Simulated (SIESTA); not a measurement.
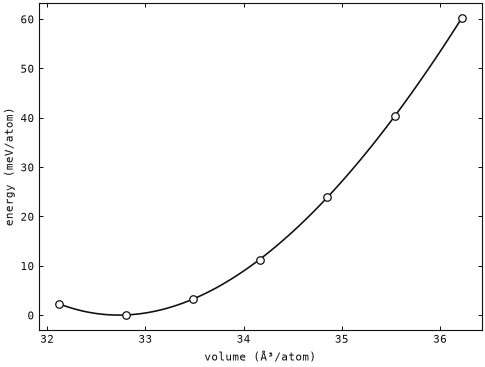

Plotted: energy against volume.

How it was computed, with SIESTA 5.4.2: DFT in numerical atomic orbitals with pseudopotentials, no spin polarisation; energies at scaled volumes of the given cell, shape and fractions fixed, counted from the fit's minimum, third-order Birch-Murnaghan fit. Level: PBEsol with D3(BJ).

> For which of these solids was it computed?
A. Sr₂CuO₃, Immm (No. 71)
B. GaAs, P6_3mc (No. 186)
C. LaSb, Fm-3m (No. 225)

C, LaSb: energy from 0.12 meV/atom to 60.18 meV/atom, V0 32.73 Å³/atom, B0 62.3 GPa. The others give: Sr₂CuO₃, energy from 0.25 meV/atom to 41.31 meV/atom, V0 13.96 Å³/atom, B0 120 GPa; GaAs, energy from 0.13 meV/atom to 19.04 meV/atom, V0 22.63 Å³/atom, B0 71.7 GPa.

For GaAs, limits of the calculation: shape and atomic fractions are frozen while scaling, which makes layered, chain and framework solids too stiff.

For Sr₂CuO₃, limits of the calculation: short basis over semicore shells; shape and atomic fractions are frozen while scaling, which makes layered, chain and framework solids too stiff.

Timing: 3 timed runs behind this (PBEsol+D3(BJ) equation of state; inputs of 2 to 6 atoms) needed 6.7 to 19 min of wall time each, on one thread of Arm Neoverse V1 or Arm Neoverse V2. The hosts were shared with other jobs.
